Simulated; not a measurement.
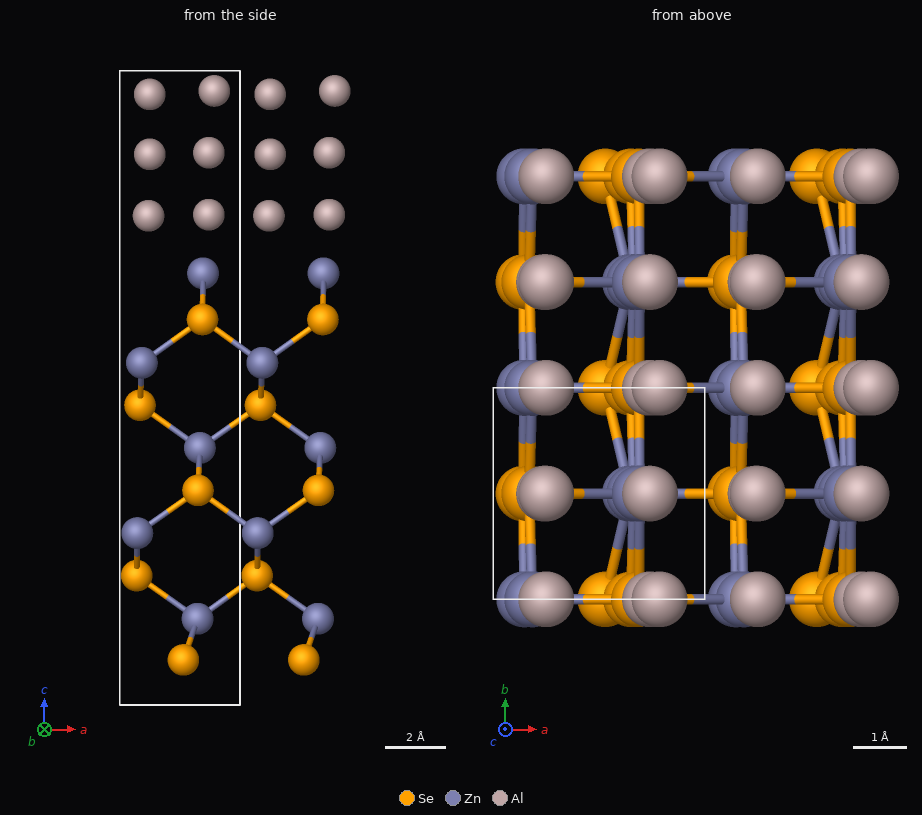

A ball-and-stick picture of a periodic stack of two materials, seen from the side and from above; the box is the simulation cell in a reduced setting, and 2×2 cells are drawn in the plane (a layer on the cell's face shows at both ends).

> What is joined to what, and on which faces?

ZnSe (1 0 0) (F-43m, 10 atoms) and Al (1 0 0) (Fm-3m, 6 atoms).

> Give the in-plane cell and the period of the stack.

The in-plane vectors are 4.05 and 4.05 Å long, those of ZnSe, to which Al is strained; the stack repeats after 21.3 Å.

The atoms and the stacking vector were relaxed with the program, DFT PBE, scalar-relativistic, plane waves, PAW, the in-plane cell held. The two parents, named as they started, are listed structures, not always the stable forms, and thin layers can change their stacking on relaxation.

Timing: the PBE cell relaxation behind this (16 atoms in its input) took 29 min on 4 threads of Arm Neoverse V1, with a peak memory of 1.8 GiB. The host was shared with other jobs. The program was a development build.
